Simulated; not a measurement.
# Optical response of a layer of ZrSe2 (model structure), part 2 of 2

Aim: how much light one layer of ZrSe2 (model structure) absorbs, and at which energies. The structure is a model built here, which may or may not match a known phase.

DFT, PBE, plane-wave PAW, default files, scalar-relativistic, independent-particle optical response without local fields.

So far. Step 3 (Ground state and bands): There is a gap, 0.51 eV on the path, so no carriers' term is needed.

## (4) Spectrum

With the density converged, the vertical transitions are summed over the zone.

This step: DFT, PBE, plane-wave PAW, default files, scalar-relativistic, independent-particle optical response without local fields.

File input.yaml:

```yaml
crystal:
  lattice:
    - [3.8009539186, 0.0, 0.0]
    - [-1.9004769593, 3.2917226521, 0.0]
    - [0.0, 0.0, 18.16]
  atoms:
    - { symbol: Zr, position: [0.3333333333, 0.6666666667, 0.5] }
    - { symbol: Se, position: [0.0, 0.0, 0.5870583617] }
    - { symbol: Se, position: [0.6666666667, 0.3333333333, 0.4129416383] }
kpoints:
  mp_grid: { grid: [8, 8, 1] }
scf:
  occupations: { method: fixed }
hamiltonian:
  xc: pbe
  pseudopotentials: { kind: paw }
output:
  optics:
    e_range: [0, 20]
    de: 0.05
    sigma: 0.1
    nscf_kmesh: { grid: [15, 15, 1] }
    bands: { spectra_wanted_up_to: 20 }
```

Launch:

```bash
dft run input.yaml --threads 4 --pin off --max-ram 8192MiB --backend cpu --events-out ev --progress --plain --runs-dir out
```

Numbers of over 12 decimals in the logs are rounded to 6 here.

Output:

```text
[...]
Crystal: 3 atoms, lattice volume = 227.212 Å³
Basis set: ecut = 420 eV, 4417 PW (Γ)
Bands: 27, of which v1, the nominal top of the filled ones, is band 22 counted from 1 (21 counted from 0)
Symmetry: 12 space group operations
[...]
k-points: 10 of 64
[...]
SCF iter   1: F=—  HF=-15126.058268 eV  |F-HF|=—  |Δ(HF+E_count)|=         —  Δρ=7.46e-4  dr2=1.78e-3  ethr=1.77e-3  ⟨swp⟩=5.0  Hψ=975  notcnv=0  defer=29
[...]
SCF iter   9: F=-15126.058669 eV  HF=-15126.058669 eV  |F-HF|=1.82e-11  |Δ(HF+E_count)|=  2.00e-11  Δρ=1.65e-8  dr2=5.40e-13  ethr=1.00e-12  ⟨swp⟩=10.8  Hψ=1030  notcnv=0
SCF 1 converged in 9 iterations: F = -15126.058669 eV  dr2 = 5.40e-13
[...]
output.optics: what the bands over the 96 summed would add to eps1, eps2 and the energy-loss function is held between a lower and an upper bound (5 Lanczos steps). eps1, eps2 and their loss function (loss_summed_bands) are given on every row as the summed bands alone make them. Along an axis, on a row where the two bounds hold the loss function to about 1 % of the greater of itself and 0.5 % of |1/eps|, its cell (loss_completed) is given, with the completed eps1 and eps2 that it is formed of (a cell that is left empty reads nan in the table and null in the record). The two bounds hold it so along every axis on all 401 rows up to 20.000 eV. [rest of the remark cut]
SCF converged after 9 iterations
Free energy (F): -15126.058669 eV
[...]
Internal energy: -15126.058669 eV  (E = F + TS)
E sigma→0 (E₀):  -15126.058669 eV
Fermi energy:    -0.770819 eV
[...]
--- Band table (eV; the first three rows and the last of 10) ---
  k-point 0: bands = [... 18 lower, -3.2534, -1.8721, -0.7708, -0.7708, 0.3551, 0.3551, 0.9467, 3.7170, ... 1 higher]
  k-point 1: bands = [... 18 lower, -3.1828, -1.8332, -1.5508, -1.2272, 0.3971, 0.8600, 1.2628, 3.0051, ... 1 higher]
  k-point 2: bands = [... 18 lower, -3.2399, -3.0806, -1.7148, -1.5364, 0.1020, 1.4409, 1.7013, 2.9054, ... 1 higher]
  k-point 9: bands = [... 18 lower, -3.6441, -2.9827, -2.9225, -2.5096, 0.9039, 1.6857, 1.7666, 3.3399, ... 1 higher]
```

The job ended after 14 s (4 threads of AMD EPYC 9R45, shared host; peak memory 1.5 GiB; 52 s of CPU time).

Read-outs, printed or worked out from the files:

| Property | Result |
| --- | --- |
| static polarisability along x | 7.584 Å |
| onset (0.5 % absorbance, or the direct gap if higher) | 1.126 eV |
| strongest absorbance peak | 1.796 eV |
| peak absorbance | 19.52 % |
| least direct gap on the mesh | 1.126 eV |
| bands summed | 96 |
| spectra valid up to | 25.92 eV |
| program's estimate of the k-sum error in Im epsilon | 0.06 % |
| electrons in the f-sum | 22.88 |

The absorbance of the free sheet, E ∥ x or y has structure finer than the step of the table below, so its rows give means over 1 eV, whole bins alone (the curve runs from 0 to 20 eV). Peaks (eV: height): 1.8: 19.5, 4.3: 16.5, 5.7: 16.1, 8.3: 13.6, 9.4: 11.4, 11.2: 10.6, 11.9: 9.98.

Absorbance of the free sheet, E ∥ x or y against photon energy; means over each step:

```tsv
photon energy (eV)	absorbance of the free sheet, E ∥ x or y (%)
1	1.57
2	10.7
3	2.99
4	9.65
5	15.0
6	11.4
7	7.02
8	9.14
9	9.15
10	7.96
11	8.51
12	8.28
13	6.48
14	4.94
15	4.11
16	2.59
17	2.07
18	1.90
19	1.40
```

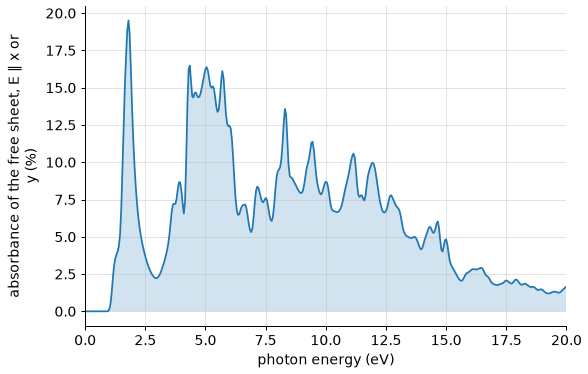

Absorbance of the free sheet, E ∥ x or y against photon energy.

The Im polarisability per area, E ∥ x or y has structure finer than the step of the table below, so its rows give means over 1 eV, whole bins alone (the curve runs from 0 to 20 eV). Peaks (eV: height): 1.8: 21.5, 4.3: 7.21.

Table of Im polarisability per area, E ∥ x or y by photon energy; means over each step:

```tsv
photon energy (eV)	Im polarisability per area, E ∥ x or y (Å)
1	1.96
2	10.6
3	1.62
4	4.21
5	5.61
6	3.47
7	1.70
8	1.98
9	1.76
10	1.37
11	1.33
12	1.19
13	0.844
14	0.584
15	0.454
16	0.261
17	0.196
18	0.169
19	0.118
```

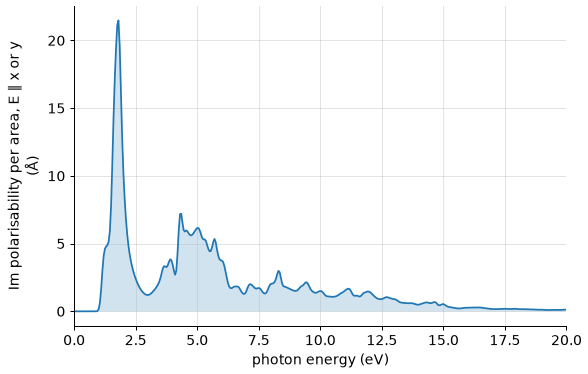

Im polarisability per area, E ∥ x or y against photon energy.

Re polarisability per area, E ∥ x or y against photon energy:

```tsv
photon energy (eV)	Re polarisability per area, E ∥ x or y (Å)
0	7.58
1	11.3
2	-5.88
3	1.64
4	2.82
5	0.413
6	-2.24
7	-0.362
8	0.0127
9	-0.607
10	-0.915
11	-0.514
12	-1.04
13	-1.09
14	-0.793
15	-0.926
16	-0.648
17	-0.599
18	-0.509
19	-0.434
20	-0.339
```

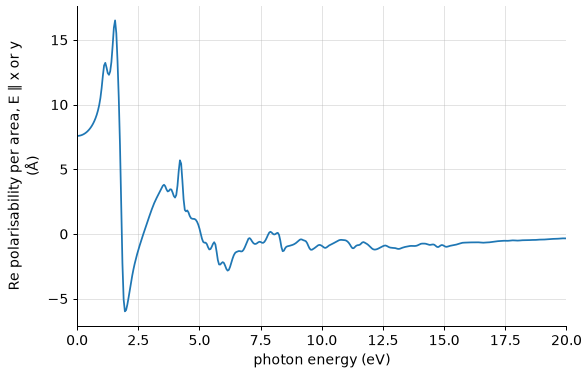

Re polarisability per area, E ∥ x or y against photon energy.

## (5) Static response with local fields

Perturbation theory gives the static response with local fields and the functional's kernel, and it needs no empty bands.

This step: DFT, PBE, plane-wave PAW, default files, scalar-relativistic, static field response by perturbation theory with local fields.

input.yaml, the sections that differ from step 4:

```yaml
crystal:
  lattice:
    - [3.8009539186, 0.0, 0.0]
    - [-1.9004769593, 3.2917226521, 0.0]
    - [0.0, 0.0, 18.16]
  atoms:
    - { symbol: Zr, position: [0.3333333333, 0.6666666667, 0.5] }
    - { symbol: Se, position: [0.0, 0.0, 0.5870583617] }
    - { symbol: Se, position: [0.6666666667, 0.3333333333, 0.4129416383] }
  periodic: [true, true, false]
dielectric: {}
# kpoints, scf, hamiltonian: as in step 4
# output: removed
```

Output:

```text
[...]
Warning: crystal.symmetry: narrowed to the stabiliser of the run's FFT grids — unitary ops 12 → 6. A dielectric: run reduces its k-points by its symmetry operations and, unless it solves one direction alone, fills in the field directions that it does not solve by them, which is exact only for operations that map its FFT grids onto themselves: under any other, a row that it fills in would bear another direction's share of the grids' error, or an atom's Born charges a like atom's. Excluded: 6 operations. The run can therefore solve more perturbations, solve them on more k-points, or both, and cost more. [rest of the remark cut]
[...]
Crystal: 3 atoms, lattice volume = 376.901 Å³
Basis set: ecut = 420 eV, 7373 PW (Γ), exchange–correlation on 54×54×432 points (8 copies of the dense FFT grid, shifted against one another)
Bands: 27, of which v1, the nominal top of the filled ones, is band 22 counted from 1 (21 counted from 0)
Symmetry: 12 space group operations
k-points: 21 of 64 (irreducible under 2 space group operations, time reversal used)
[...]
SCF iter   1: F=—  HF=-15126.060197 eV  |F-HF|=—  |Δ(HF+E_count)|=         —  Δρ=5.85e-4  dr2=1.43e-3  ethr=1.77e-3  ⟨swp⟩=6.2  Hψ=2415  notcnv=0  defer=61
[...]
SCF iter   8: F=-15126.058583 eV  HF=-15126.058583 eV  |F-HF|=3.73e-10  |Δ(HF+E_count)|=   1.61e-8  Δρ=1.02e-7  dr2=4.20e-11  ethr=1.00e-12  ⟨swp⟩=16.9  Hψ=2849  notcnv=0
SCF 1 converged in 8 iterations: F = -15126.058583 eV  dr2 = 4.20e-11
[...]
DFPT response loops at Γ: preconditioner auto → none (the input reference at scf.mixing.eps_inf says where Resta's filter doesn't serve); β = 0.50; Broyden in place of MSR1
── the response to a field inside a basis, on 10×10×1 k-points: an SCF that follows is theirs, and a resumed run solves both again ──
Bands: 23, of which v1, the nominal top of the filled ones, is band 22 counted from 1 (21 counted from 0)
k-points: 30
[...]
Eigensolver: Dense (30 Hₖ)
SCF iter   1: F=—  HF=-15126.054816 eV  |F-HF|=—  |Δ(HF+E_count)|=         —  Δρ=1.13e-4  dr2=7.63e-5  ethr=1.00e-1
[...]
SCF iter   5: F=-15126.054806 eV  HF=-15126.054806 eV  |F-HF|=8.05e-9  |Δ(HF+E_count)|=   6.22e-8  Δρ=9.26e-7  dr2=2.55e-9  ethr=2.48e-10
SCF 1 converged in 5 iterations: F = -15126.054806 eV  dr2 = 2.55e-9
[...]
SCF converged after 8 iterations
Free energy (F): -15126.058583 eV
[...]
Internal energy: -15126.058583 eV  (E = F + TS)
E sigma→0 (E₀):  -15126.058583 eV
Fermi energy:    -5.627093 eV
[...]
--- Band table (eV; the first three rows and the last of 21) ---
  k-point 0: bands = [... 18 lower, -8.1097, -6.7284, -5.6271, -5.6271, -4.5011, -4.5011, -3.9095, -1.1393, ... 1 higher]
  k-point 1: bands = [... 18 lower, -8.0391, -6.6895, -6.4071, -6.0835, -4.4592, -3.9963, -3.5935, -1.8513, ... 1 higher]
  k-point 2: bands = [... 18 lower, -8.0961, -7.9369, -6.5710, -6.3927, -4.7543, -3.4154, -3.1550, -1.9510, ... 1 higher]
  k-point 20: bands = [... 18 lower, -8.2147, -7.9038, -7.8961, -7.0545, -3.9534, -3.5216, -2.8815, -1.7850, ... 1 higher]
--- Dielectric response (ions clamped): 3 representative field directions + reference, inside a basis on a mesh of 100 k-points (Σ response iterations 15) ---
  ε∞ (high-frequency dielectric tensor):
        3.981543    -0.000000     0.000000
       -0.000000     3.981543    -0.000000
        0.000000    -0.000000     1.173356
  α∞ (the layer's polarisability for a field applied outside it; Å, Gaussian; ε∞ is over the cell's 30.124 Å):
        7.147311    -0.000000     0.000000
       -0.000000     7.147311    -0.000000
        0.000000    -0.000000     0.415566
  Born effective charges Z* (e; rows j = field, columns β = displacement):
    site 0:
         7.57831   -0.00000    0.00000
        -0.00000    7.57831    0.00000
         0.00000   -0.00000    0.32606
    site 1:
        -3.78916    0.00000   -0.00000
         0.00000   -3.78916   -0.00000
        -0.00000    0.00000   -0.16303
    site 2:
        -3.78916    0.00000   -0.00000
        -0.00000   -3.78916   -0.00000
        -0.00000    0.00000   -0.16303
  Z* charge neutrality: 5.173e-3 e pre-enforcement
  solved inside a basis spanned on kpoints, on 10×10×1 k-points transformed towards the longest dipole: ε∞ is read to err by 1.7e-2, Z* by 8.1e-2 e (field_mesh: kpoints solves on kpoints); Z* is corrected for what the basis lacks
```

The job ended after 23 s (4 threads; peak memory 1.6 GiB; 83 s of CPU time).

This step gave:

| Quantity | Value |
| --- | --- |
| static polarisability along x | 7.147 Å |

Polarisability per area with local fields (Å):

```
7.15 0.00 0.00
0.00 7.15 0.00
0.00 0.00 0.42
```

Diagonal elements. Born, by row:

```tsv
atom	Z*xx (e)	Z*yy (e)	Z*zz (e)
Zr1	7.578	7.578	0.326
Se2	-3.789	-3.789	-0.163
Se3	-3.789	-3.789	-0.163
```

The principal values of the polarisability per area with local fields are 0.42, 7.15 and 7.15 Å.

## (6) Summary of results

- gap on the path: 0.507 eV
- least direct gap on the path: 1.13 eV
- static polarisability along x: 7.58 Å
- onset (0.5 % absorbance, or the direct gap if higher): 1.13 eV
- strongest absorbance peak: 1.80 eV
- peak absorbance: 19.5 %
- static polarisability along x (static response with local fields): 7.15 Å

**Reading.** At this level (PBE, independent particles) the ZrSe2 sheet has a static in-plane polarisability of 7.58 Å (7.15 Å with local fields) and absorbs 5.8 % of green light at normal incidence. The gap is indirect (0.51 eV), so absorption without phonons can begin only at the direct gap of 1.13 eV. Lines 0.1 eV wide carry a tail of absorption under the direct gap, past the threshold already at 1.05 eV. In the base run the highest peak of the absorbance is 19.5 % of normally incident light, at 1.80 eV (E ∥ x, up to 20 eV). With local fields and the functional's kernel the static response is 7.15 against 7.58 for independent particles (-6 %). In the base spectrum excitons and phonon-assisted transitions are missing, and so are local fields; PBE gaps are as a rule too small, which pulls the onset down and the polarisability up. In the base run ε includes the program's bounded estimate of what the bands above those summed add. In the base run the cell is 18.2 Å high, and the in-plane polarisability is (ε − 1) times that height over 4π; a run in another cell uses its own height.

[Logs are printed without paths, hosts, clocks, repeated set-up lines and the standing remarks that a program may print on its own settings, such as how far it seeks lower states.]

[Hosts, paths, dates, database ids (printed as entryN), source tags and the programs' standing remarks are cut or masked in the printed files.]
